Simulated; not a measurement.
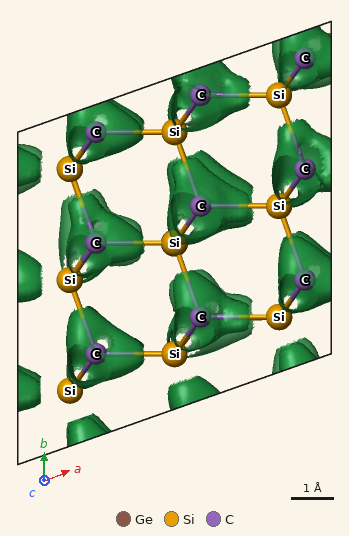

Ge on a silicon site in SiC (54-site supercell, charge +1 at the neutral defect's positions). Change of density from the neutral defect, for each electron removed, positive where density is lost: green surfaces at +0.003, none at −0.003 1/Å³, in the supercell (defect at the centre) seen along the c axis (the regions close to the nuclei are left out). Cores are masked to 0.8 Å (Ge), 0.8 Å (Si) and 0.6 Å (C).

Host space group F-43m; k mesh 2×2×2, Gaussian smearing of 0.05 eV; spin-polarised; the charge is compensated by a uniform background, with no correction for the cell's size. Periodic copies of the defect are only 9.2 Å apart, so its states may overlap. The defect started at one place with small seeded moments; other sites and spin states weren't tried.

Theory: DFT PBE, scalar-relativistic, plane waves, PAW.

In a PAW calculation such maps are meaningful between the atoms, not at the nuclei.

**Does the defect hold the charge?**

The map is the change of the whole density, so it holds the host's screening as well as the carrier: under 10 % of it stands above the even share that like atoms far from the site hold, and about 15 % lies on the five atoms within 2.0 Å of the site, out of 54.
- Shares are sums over atomic cells sized by the Bader volumes.
- Neither charge state keeps a moment in this calculation; in the one with an odd electron count both spins share partly filled bands, which isn't shown to be the ground state.
- The charged cell has no gap at its Fermi level and the moment changes by less than the charge: the charge is exchanged largely with partly filled bands or levels, so in this small cell it isn't a clean charge state of the defect, whatever the isolated defect does.

Run times: 2.7 min (charged defect), 1.7 s (perfect supercell) and 2.7 min (neutral defect), on 4 threads of Intel(R) Xeon(R) 6975P-C (Granite Rapids), on a shared host.
